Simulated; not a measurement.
## Quasiparticle gap of InSe (layers cut from the bulk crystal)

How far does one-shot GW move the PBE gap of InSe (layers cut from the bulk crystal)?

Method: PBE, then G0W0 on it, plane waves, PAW.

### 1. The structure

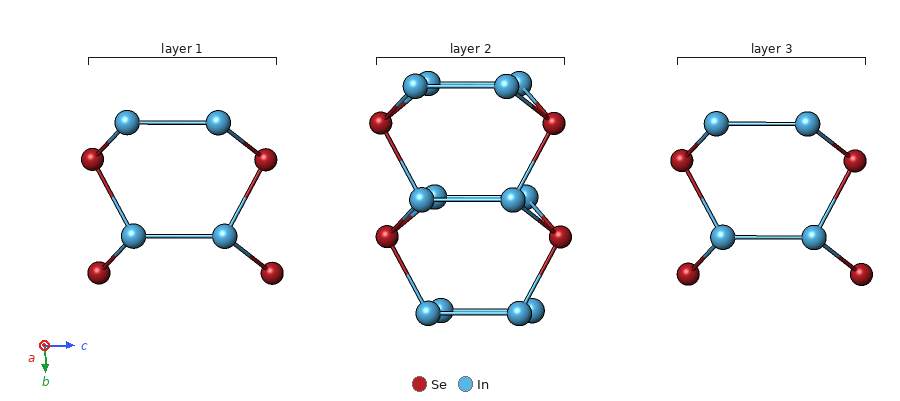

The starting structure, seen from the side, with the c axis across the page (selenium red, indium blue). 1×2×1 cells are drawn. Some periodic images of atoms are drawn too.

The cell holds 12 atoms: 6 Se and 6 In. Cell: a = 4.047 Å, b = 4.047 Å, c = 73.900 Å, α = 90.0°, β = 90.0°, γ = 120.0°. It derives from InSe. Regions: layer 1, 4 atoms (2 Se and 2 In); layer 2, 4 atoms (2 Se and 2 In); layer 3, 4 atoms (2 Se and 2 In). Vacuum lies along c.

The start is a generated structure, not a measured one. At the settings of the band run the largest force is still 0.08 eV/Å. The default PAW set here is soft_2. Its files were made with PBE. The Coulomb interaction is cut off across the vacuum.

### 2. Relaxing the structure

Gaps follow bond lengths, so the structure is brought to rest first.

This step: DFT, PBE-D3(BJ), plane waves, PAW.

Contents of input.yaml:

```yaml
crystal:
  lattice:
    - [4.0473293151, 0.0, 0.0]
    - [-2.0236646575, 3.5050900044, 0.0]
    - [0.0, 0.0, 73.9]
  atoms:
    - { symbol: Se, position: [0.33333333, 0.66666666, 0.3419528474] }
    - { symbol: In, position: [0.66666667, 0.33333334, 0.358956825] }
    - { symbol: In, position: [0.66666667, 0.33333334, 0.3967662489] }
    - { symbol: Se, position: [0.33333333, 0.66666666, 0.4137702264] }
    - { symbol: Se, position: [0.66666667, 0.33333334, 0.4640874548] }
    - { symbol: In, position: [0.0, 0.0, 0.4810945082] }
    - { symbol: In, position: [0.0, 0.0, 0.5189054918] }
    - { symbol: Se, position: [0.66666667, 0.33333334, 0.5359125452] }
    - { symbol: Se, position: [0.33333333, 0.66666666, 0.5862297736] }
    - { symbol: In, position: [0.66666667, 0.33333334, 0.6032337511] }
    - { symbol: In, position: [0.66666667, 0.33333334, 0.641043175] }
    - { symbol: Se, position: [0.33333333, 0.66666666, 0.6580471526] }
  periodic: [true, true, false]
kpoints:
  mp_grid: { grid: [6, 6, 1] }
hamiltonian:
  xc: pbe
  dispersion: d3bj
scf:
  occupations: { method: fermi_dirac, width: 0.02 }
relax:
  f_tol: 0.01
  max_steps: 100
  cell: {}
```

On the command line:

```
> dft run input.yaml --threads 3 --pin off --max-ram 92160MiB --backend cuda --events-out ev --progress --plain --runs-dir out --devices 1 --max-vram 13GiB
```

Numbers of over 12 decimals in the logs are rounded to 6 here.

The log of the run:

```text
GPUs: using 1 of 1 available (devices: 1).
Engine: dft, x86_64-unknown-linux-gnu
Pseudopotentials: kind: paw
Pseudopotential: Se, paw, valence charge 16, recommended cutoff 420 eV (normal), Se.paw
Pseudopotential: In, paw, valence charge 13, recommended cutoff 420 eV (normal), In.paw
Functional definition: PBE
  parameter kappa = 0.804
  parameter beta = 0.066725
  exchange = pbe_x(kappa = kappa, mu = beta*pi^2/3)
  correlation = pbe_c(beta = beta)
device memory: the entry about to start is reckoned to put 6.8 GiB on a device that reports 40.8 GiB free (of which the cap on the GPU budget leaves the run 13.0 GiB)
GPU FFT provider: cuFFT
GPU libraries: cuBLAS 13.8.2, cuFFT 12.4.0, cuSOLVER 12.3.4
Crystal: 12 atoms, lattice volume = 1048.364 Å³
Basis set: ecut = 420 eV, 20515 PW (Γ), exchange–correlation on 60×60×1000 points (8 copies of the dense FFT grid, shifted against one another)
Bands: 105, of which v1, the nominal top of the filled ones, is band 87 counted from 1 (86 counted from 0)
Symmetry: 12 space group operations
Space group: P-6m2 (ITA 187), of the structure as read, at distance tolerance 1.0e-4 Å
k-points: 7 of 36 (time reversal used)
Non-local potential: Se, projectors of the file, l = 0: 2, l = 1: 2, l = 2: 3, l = 3: 1
Non-local potential: In, projectors of the file, l = 0: 2, l = 1: 2, l = 2: 2, l = 3: 2
PAW form: soft (Blöchl's): semilocal exchange-correlation on the pseudo side does not see the compensation charge
PAW one-centre angular grid: Se, 590 points (default); XC on 64 Gauss nodes
PAW one-centre angular grid: In, 590 points (default); XC on 64 Gauss nodes
Initial density: superposition of atomic densities (neutral atoms: chi_scale 0, normalization atom), corrected by the library's trained network
Initial wavefunctions: pseudopotential atomic-orbital guess
GPU buffer pool allocated for 450000 grid points (all kernels)
GPU transforms: local potential and band sums: pruned to the plane-wave sphere, on 27×27×500
Functional: x = pbe(κ = 0.804, μ = 0.219515), c = pbe(β = 0.066725)
SCF iter   1: F=—  HF=-66410.812604 eV  |F-HF|=—  |Δ(HF+E_count)|=         —  Δρ=1.13e-3  dr2=4.19e-2  ethr=1.77e-3  ⟨swp⟩=9.1  Hψ=3463  notcnv=0  defer=14
preconditioner: auto → Resta (q_TF=auto, 2.023 Å⁻¹)  ε∞=1.8  [insulator: Δε(μ)=1.016 eV  Ē_g=13.871 eV  σ=0.020 eV  W_gap=1.00  n_scr=184 (ndim 8)  ℏωp=12.2 eV  f_vac=0.644  D(μ)=0.00/eV (n_scr^D=0)  ε∞_Penn≈1.8  vacuum switching on, ρ_ref=1.4e-2 e/Å³]
SCF iter   2: F=—  HF=-66410.815897 eV  |F-HF|=—  |Δ(HF+E_count)|=   3.29e-3  Δρ=7.60e-4  dr2=7.60e-2  ethr=2.41e-5  ⟨swp⟩=3.6  Hψ=1476  notcnv=0  defer=81
SCF iter   3: F=—  HF=-66410.809772 eV  |F-HF|=—  |Δ(HF+E_count)|=   6.12e-3  Δρ=3.90e-4  dr2=1.30e-2  ethr=2.41e-5  ⟨swp⟩=2.3  Hψ=804  notcnv=0  defer=81
SCF iter   4: F=—  HF=-66410.809289 eV  |F-HF|=—  |Δ(HF+E_count)|=   4.83e-4  Δρ=1.91e-4  dr2=5.75e-4  ethr=7.49e-6  ⟨swp⟩=2.9  Hψ=863  notcnv=0  defer=81
SCF iter   5: F=—  HF=-66410.808664 eV  |F-HF|=—  |Δ(HF+E_count)|=   6.26e-4  Δρ=7.78e-5  dr2=8.77e-5  ethr=3.30e-7  ⟨swp⟩=3.0  Hψ=1143  notcnv=0  defer=81
SCF iter   6: F=—  HF=-66410.809309 eV  |F-HF|=—  |Δ(HF+E_count)|=   6.46e-4  Δρ=3.18e-5  dr2=1.43e-5  ethr=5.04e-8  ⟨swp⟩=2.9  Hψ=1310  notcnv=0  defer=81
SCF iter   7: F=—  HF=-66410.809313 eV  |F-HF|=—  |Δ(HF+E_count)|=   3.11e-6  Δρ=1.15e-5  dr2=2.05e-6  ethr=8.19e-9  ⟨swp⟩=2.7  Hψ=1226  notcnv=0  defer=81
SCF iter   8: F=—  HF=-66410.809313 eV  |F-HF|=—  |Δ(HF+E_count)|=   5.33e-7  Δρ=2.84e-6  dr2=4.12e-7  ethr=1.18e-9  ⟨swp⟩=3.0  Hψ=1377  notcnv=0  defer=81
SCF iter   9: F=-66410.809313 eV  HF=-66410.809313 eV  |F-HF|=4.71e-8  |Δ(HF+E_count)|=   4.59e-8  Δρ=1.46e-6  dr2=7.05e-8  ethr=5.75e-11  ⟨swp⟩=6.0  Hψ=2687  notcnv=0
SCF 1 converged in 9 iterations: F = -66410.809313 eV  dr2 = 7.05e-8
  greatest PAW one-centre occupation: 1.000 electrons in one spin orbital (limit 2), on the Se atom at site 4 (counted from 0), in its partial waves of l = 2
relax step   1: F+E_penalty+E_count = -66410.80931299 eV  Δ(F+E_penalty+E_count) = +0.000e0 eV  max|allowed force component| = 2.465e-1 eV/Å  Δτ_max = 0.0000 Å  P = +0.160 N/m  Ω = 1048.364 Å³  fix = [c, alpha, beta]  reactions: c +0.000 N/m  (9 SCF iters, dr2 threshold 1.00e-7 eV, accepted)
[... from here on, the SCF cycles and remarks between the steps are left out ...]
relax step   2: F+E_penalty+E_count = -66410.82023892 eV  Δ(F+E_penalty+E_count) = -1.093e-2 eV  max|allowed force component| = 3.215e-1 eV/Å  Δτ_max = 0.1915 Å  P = -1.810 N/m  Ω = 1030.919 Å³  energy of the carried Pulay correction = +1.106e-3 eV  fix = [c, alpha, beta]  reactions: c -0.000 N/m  (9 SCF iters, dr2 threshold 1.20e-6 eV, accepted)
relax step   3: F+E_penalty+E_count = -66410.89444567 eV  Δ(F+E_penalty+E_count) = -7.421e-2 eV  max|allowed force component| = 4.963e-2 eV/Å  Δτ_max = 0.1937 Å  P = -0.350 N/m  Ω = 1035.356 Å³  energy of the carried Pulay correction = +8.219e-4 eV  fix = [c, alpha, beta]  reactions: c -0.000 N/m  (9 SCF iters, dr2 threshold 1.20e-6 eV, accepted)
relax step   4: F+E_penalty+E_count = -66410.92850497 eV  Δ(F+E_penalty+E_count) = -3.406e-2 eV  max|allowed force component| = 3.767e-2 eV/Å  Δτ_max = 0.1951 Å  P = +0.259 N/m  Ω = 1034.638 Å³  energy of the carried Pulay correction = +8.678e-4 eV  fix = [c, alpha, beta]  reactions: c +0.000 N/m  (10 SCF iters, dr2 threshold 1.54e-7 eV, accepted)
relax step   5: F+E_penalty+E_count = -66410.95015862 eV  Δ(F+E_penalty+E_count) = -2.165e-2 eV  max|allowed force component| = 2.224e-2 eV/Å  Δτ_max = 0.1944 Å  P = +0.304 N/m  Ω = 1036.508 Å³  energy of the carried Pulay correction = +7.484e-4 eV  fix = [c, alpha, beta]  reactions: c +0.000 N/m  (10 SCF iters, dr2 threshold 8.87e-8 eV, accepted)
relax step   6: F+E_penalty+E_count = -66410.95347061 eV  Δ(F+E_penalty+E_count) = -3.312e-3 eV  max|allowed force component| = 1.491e-2 eV/Å  Δτ_max = 0.1518 Å  P = +0.147 N/m  Ω = 1041.030 Å³  energy of the carried Pulay correction = +4.613e-4 eV  fix = [c, alpha, beta]  reactions: c +0.000 N/m  (10 SCF iters, dr2 threshold 3.09e-8 eV, accepted)
relax step   7: F+E_penalty+E_count = -66410.95410205 eV  Δ(F+E_penalty+E_count) = -6.314e-4 eV  max|allowed force component| = 3.422e-3 eV/Å  Δτ_max = 0.0399 Å  P = +0.045 N/m  Ω = 1041.662 Å³  energy of the carried Pulay correction = +4.213e-4 eV  fix = [c, alpha, beta]  reactions: c +0.000 N/m  (9 SCF iters, dr2 threshold 1.39e-8 eV, accepted)
relax step   8: F+E_penalty+E_count = -66410.95365099 eV  Δ(F+E_penalty+E_count) = +4.511e-4 eV  max|allowed force component| = 3.402e-3 eV/Å  Δτ_max = 0.0000 Å  P = +0.045 N/m  Ω = 1041.662 Å³  fix = [c, alpha, beta]  reactions: c +0.000 N/m  stress off target by 4.50e-2 N/m on what of the cell is left free  SCF on the basis re-selected at this cell (its energy is not comparable with the rows above)  (7 SCF iters)
basis re-selected at this cell: Δ(F+E_penalty+E_count) = +4.511e-4 eV, ΔP = -0.000 N/m vs the last step (what re-selecting the basis moved, of the pressure what is left beyond the Pulay correction that the steps carried, after the strain that the cell walked since its last selection, with what the two solves' SCF thresholds leave and, on support functions, any second-order correction that the steps lacked; it is no measure of the basis error at this ecutwfc). The dense FFT grid was sized anew with the basis: this SCF ran on 27×27×500 points, the steps before it on 30×30×500, so part of this shift can come from that change (see relax.cell in the input reference). [rest of the remark cut]
SCF converged after 7 iterations
Free energy (F): -66410.953651 eV
Harris-Foulkes:  -66410.953651 eV  (|F-HF|=1.46e-11)
Internal energy: -66410.953651 eV  (E = F + TS)
E sigma→0 (E₀):  -66410.953651 eV
Fermi energy:    -5.109161 eV
--- Per-component energies (eV) ---
  E_band       = -4909.517137
  E_kinetic    = 2166.624034
  E_local      = -2010171.998125  (includes V_loc(G=0)·N_el)
  E_nonlocal   = -1371.172224
  E_hartree    = 1003078.710210
  E_xc         = -1915.471883
  E_vxc        = -1182.526074  (∫ρ·V_xc dr)
  E_paw        = -36398.214430  (= ΣΔE_a)
  E_vpaw       = -507.861779  (= ΣTr[D̂ρ^β])
  E_aug_tail   = -0.003455  (compensation charges beyond the density's cutoff)
  E_ewald      = 978203.844791
  E_disp       = -3.272568  (pairwise vdW)
  E_smearing   = -0.000000  (= −TS)
  E_closure    = -0.000000  (closes the sum)
  Σ components = -66410.953651   (vs F -66410.953651, Δ=0.00e0)
--- Forces (eV/Å), atoms counted from 1 ---
  atom   1  Se     0.00000000     0.00000000     0.00034925
  atom   2  In     0.00000000    -0.00000000    -0.00275596
  atom   3  In    -0.00000000    -0.00000000     0.00235724
  atom   4  Se     0.00000000     0.00000000     0.00151111
  atom   5  Se     0.00000000     0.00000000    -0.00267247
  atom   6  In     0.00000000    -0.00000000    -0.00340235
  atom   7  In    -0.00000000    -0.00000000     0.00340235
  atom   8  Se     0.00000000     0.00000000     0.00267247
  atom   9  Se     0.00000000     0.00000000    -0.00151111
  atom  10  In     0.00000000    -0.00000000    -0.00235724
  atom  11  In     0.00000000    -0.00000000     0.00275596
  atom  12  Se     0.00000000     0.00000000    -0.00034925
  max |Σ_I F_I| component: 3.24e-17 eV/Å
--- 2D stress c σ (N/m, compression-positive) ---
        0.045020      -0.000000       0.000000
       -0.000000       0.045020       0.000000
        0.000000       0.000000       0.000000
  P = ½ c Tr σ = 0.0450 N/m
--- Band table (eV; the first three rows and the last of 7) ---
  k-point 0: bands = [... 83 lower, -6.3550, -6.3550, -6.0890, -5.5384, -4.6965, -4.1492, -3.7291, -3.1745, ... 14 higher]
  k-point 1: bands = [... 83 lower, -6.5941, -6.2063, -5.8835, -5.5692, -3.6056, -3.4457, -3.2570, -2.5364, ... 14 higher]
  k-point 2: bands = [... 83 lower, -7.0306, -6.4531, -6.3525, -6.2370, -3.6815, -3.6727, -3.4245, -3.4053, ... 14 higher]
  k-point 6: bands = [... 83 lower, -7.2453, -7.0905, -6.9740, -6.8617, -3.5441, -3.4294, -3.4049, -2.9373, ... 14 higher]
  ° read free of the cell's end (the report's vacuum.weakly_bound_levels)
--- Relaxed structure (7 steps of the walk, 7 accepted, 1 SCFs on fresh bases) ---
  F+E_penalty+E_count = -66410.95365099 eV   max|allowed force component| = 3.402e-3 eV/Å   (the final SCF, on the basis selected at the relaxed cell)
  cell:  # Å, volume = 1041.6622 Å³
    - [4.034372, -2.877504467843803e-11, 0.0]
    - [-2.017186, 3.493868, 0.0]
    - [0.0, 0.0, 73.9]
  atoms:
    - { symbol: Se, position: [0.333333, 0.666667, 0.351137] }
    - { symbol: In, position: [0.666667, 0.333333, 0.368596] }
    - { symbol: In, position: [0.666667, 0.333333, 0.406402] }
    - { symbol: Se, position: [0.333333, 0.666667, 0.423807] }
    - { symbol: Se, position: [0.666667, 0.333333, 0.463742] }
    - { symbol: In, position: [7.709882069497996e-18, 3.3923481353945367e-17, 0.481108] }
    - { symbol: In, position: [7.709882069497996e-18, 3.3923481353945367e-17, 0.518892] }
    - { symbol: Se, position: [0.666667, 0.333333, 0.536258] }
    - { symbol: Se, position: [0.333333, 0.666667, 0.576193] }
    - { symbol: In, position: [0.666667, 0.333333, 0.593598] }
    - { symbol: In, position: [0.666667, 0.333333, 0.631404] }
    - { symbol: Se, position: [0.333333, 0.666667, 0.648863] }
```

It took 31 s on 1 × NVIDIA H100 80GB HBM3 (shared by 6 runs) with 3 threads of AMD EPYC 7R13 (Zen 3), shared host; peak memory 1.2 GiB; 53 s of CPU time.

The steps of the relaxation:

```csv
step,energy less that of the first step (eV),largest force component (eV/Å),volume (Å³)
1,0.0000,0.2465,1048.36
2,-0.0109,0.3215,1030.92
3,-0.0851,0.0496,1035.36
4,-0.1192,0.0377,1034.64
5,-0.1408,0.0222,1036.51
6,-0.1442,0.0149,1041.03
7,-0.1448,0.0034,1041.66
8*,-0.1443,0.0034,1041.66
```

Relaxation steps marked * repeat the geometry before them on a plane-wave basis chosen anew for their cell, so energy and pressure can jump there.

Forces are held to the 12 operations that the run works with; a distortion that breaks them can't arise in this run.

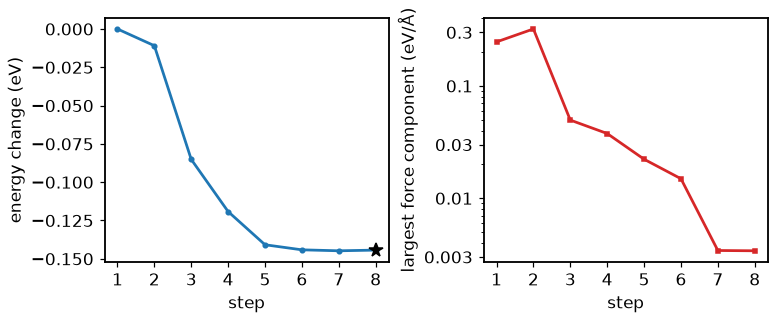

Energy and largest force along the relaxation. Stars mark steps on a basis chosen anew.

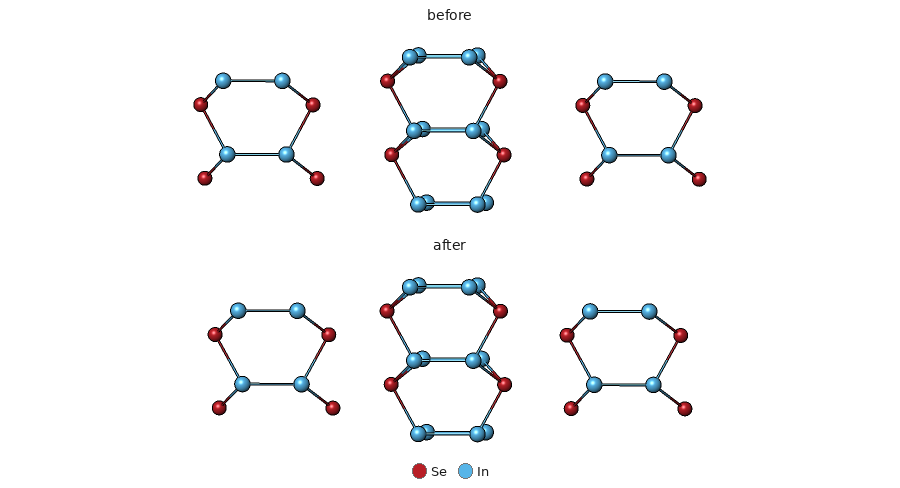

Before and after, at one scale.

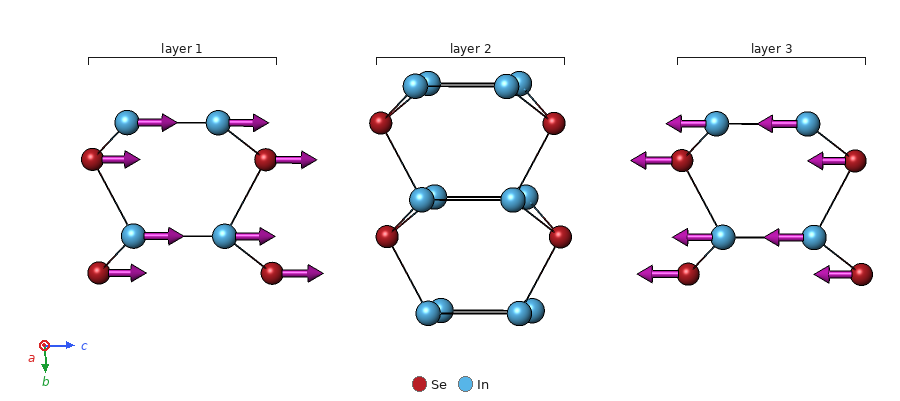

Displacements in the relaxation, exaggerated, measured against the changing cell; the longest in the cell stands for 0.74 Å. 1×2×1 cells are drawn. Some periodic images of atoms are drawn too.

```csv
cell as run,before,after,change
a (Å),4.047,4.034,-0.3 %
b (Å),4.047,4.034,-0.3 %
```

The atoms that moved most (Å, along periodic axes as changes of fractional coordinates times the final cell, across vacuum about the mean position):

```csv
atom,dx,dy,dz,length
Se9,0.000,0.000,-0.742,0.742
Se4,0.000,0.000,0.742,0.742
In11,0.000,0.000,-0.712,0.712
In2,0.000,0.000,0.712,0.712
In10,0.000,0.000,-0.712,0.712
In3,0.000,0.000,0.712,0.712
Se12,0.000,0.000,-0.679,0.679
Se1,0.000,0.000,0.679,0.679
```

(Part 1 of 3 ends here.)

[Paths, hosts, dates, memory and timing lines, banners, echoed tables and standing remarks are left out of the program output.]

[Logs are printed without paths, hosts, clocks, repeated set-up lines and the standing remarks that a program may print on its own settings, such as how far it seeks lower states.]

[Runs of the session that timed out or met a known fault of the program may be left out.]

[Cells called generated may have been cut or substituted from an entry of the Crystallography Open Database or the Materials Project.]

[Hosts, paths, dates, database ids (printed as entryN), source tags and the programs' standing remarks are cut or masked in the printed files.]
